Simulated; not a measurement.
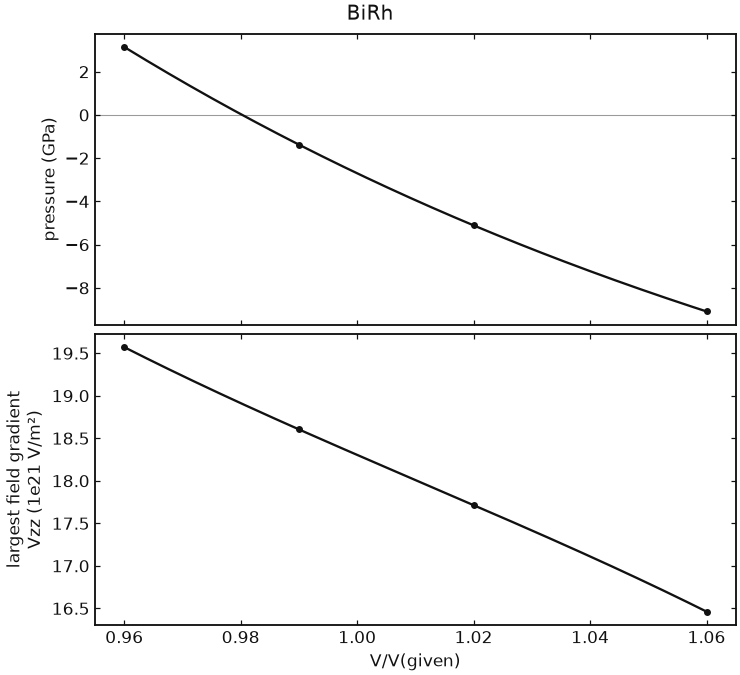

Caption: Pressure and largest field gradient Vzz against V/V(given) for BiRh, space group P6_3/mmc (No. 194).

V(given) is 20.55 Å³/atom.

The pressure falls from 3.1 GPa at V/V(given) 0.96 to −9.1 GPa at 1.06, and changes sign near 0.98. The largest field gradient Vzz falls from 19.570 1e21 V/m² at V/V(given) 0.96 to 16.461 1e21 V/m² at 1.06.

Computed with an electronic-structure code: periodic Kohn-Sham DFT of a crystal at fixed atoms, scaled to the stated factor times the given cell; pressure positive in compression. Level: LDA, no spin-orbit coupling.

| setting | value |
| --- | --- |
| method | all-electron PAW |
| relativity | scalar |
| k mesh | 12×12×7 |
| occupations | Fermi–Dirac |
| smearing width | 0.03 eV |
| nucleus | Gaussian |

Cell as given: a = 4.094 Å, b = 4.094 Å, c = 5.663 Å, α = 90.00°, β = 90.00°, γ = 120.00°; 4 atoms.

Caveats: field gradient without spin-orbit coupling on heavy atoms; no gap: field gradients move with the k mesh; no spin-orbit coupling on heavy atoms; shape and atomic fractions are frozen while scaling, which makes layered, chain and framework solids too stiff.

Run times: 4 timed runs behind this (inputs of 4 atoms) took 37 to 45 s of wall time each, on one thread of Intel Xeon 6975P-C (Granite Rapids). Launch command: `dft run input.yaml --threads 1 --pin off --max-ram 4096MiB --backend cpu --events-out ev --progress --plain --runs-dir out`. The hosts were shared, so the times are rough. The program was a development build.
